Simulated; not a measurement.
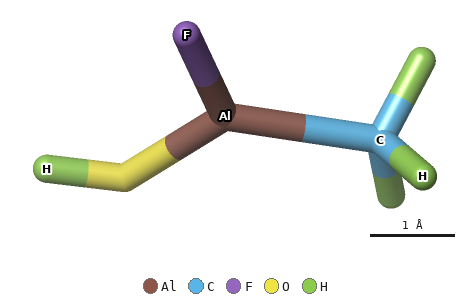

Figure 1. The input geometry (stick view, seen at a tilt). Sticks mark near contacts. Bond lengths as drawn: Al–C 1.93 Å, Al–F 1.65 Å, Al–O 1.69 Å, C–H 1.09 Å and H–O 0.96 Å.

CH₄AlFO: single-point calculation

- system: CH₄AlFO
- method: RKS BHLYP-D4/def2-TZVPP

The geometry comes from this level: PBE0-D4/def2-TZVP.

**Input file**
```yaml
crystal:
  periodic: [false, false, false]
  atoms:
    - {symbol: Al, position_ang: [-0.292617, -0.535926, -0.403469]}
    - {symbol: C, position_ang: [0.435750, -0.464732, 1.381751]}
    - {symbol: F, position_ang: [-1.914084, -0.756506, -0.642225]}
    - {symbol: O, position_ang: [0.700646, -0.375999, -1.760166]}
    - {symbol: H, position_ang: [1.515525, -0.304823, 1.366212]}
    - {symbol: H, position_ang: [-0.022489, 0.343005, 1.959254]}
    - {symbol: H, position_ang: [0.234783, -1.393539, 1.923025]}
    - {symbol: H, position_ang: [0.380150, -0.405851, -2.660002]}
basis:
  gaussian: {orbitals: def2-TZVPP}
hamiltonian: {xc: {name: BHLYP}, dispersion: d4}
```

Machine: 4 threads of Arm Neoverse V2, 23 GiB of memory available, shared host.

Launch command:
```bash
dft run in.yaml --threads 4 --pin off --events-out ev --progress --plain --max-ram 9574MiB
```

**Output**
```
Functional definition: BHLYP
  name "BHLYP"
  cite "Becke, J. Chem. Phys. 98, 1372 (1993) doi:10.1063/1.464304"
  cite "Becke, Phys. Rev. A 38, 3098 (1988) doi:10.1103/PhysRevA.38.3098"
  cite "Lee, Yang & Parr, Phys. Rev. B 37, 785 (1988) doi:10.1103/PhysRevB.37.785"
  parameter a = 0.5
  exchange = (1 - a)*b88_x + a*exact_x
  correlation = lyp_c
1114 factors; their error is unknown
mean field evaluation 1: about -12458.7153 eV, gradient 7.1e1 eV
mean field evaluation 2: about -12456.3548 eV, gradient 8.1e1 eV
mean field evaluation 4: about -12467.4109 eV, gradient 2.3e0 eV
mean field evaluation 8: about -12467.4221 eV, gradient 2.4e-2 eV
mean field evaluation 16: about -12467.4780 eV, gradient 2.5e-5 eV
mean field -12467.47800257 eV, -458.1713658343 hartree, gradient 2.5e-5 eV, S^2 0.000000; 0 other end points of the search recorded, 0 dependent functions left out
reference -12467.47817167 eV, -458.1713720486 hartree; 20, 20 occupied and 171, 171 virtual orbitals, 1114 factors
Total energy: -12467.61888650 eV, -458.1765432234 hartree
```

**Summary**

| quantity | value |
| --- | --- |
| outcome | converged |
| total energy | −12467.6189 eV |
| mean-field energy | −12467.4782 eV |
| dispersion energy | −0.1407 eV |
| SCF solution under orbital rotations | stable |
| wall time | 1.2 s (CPU time 4.3 s) |
| peak memory | 0.45 GiB |
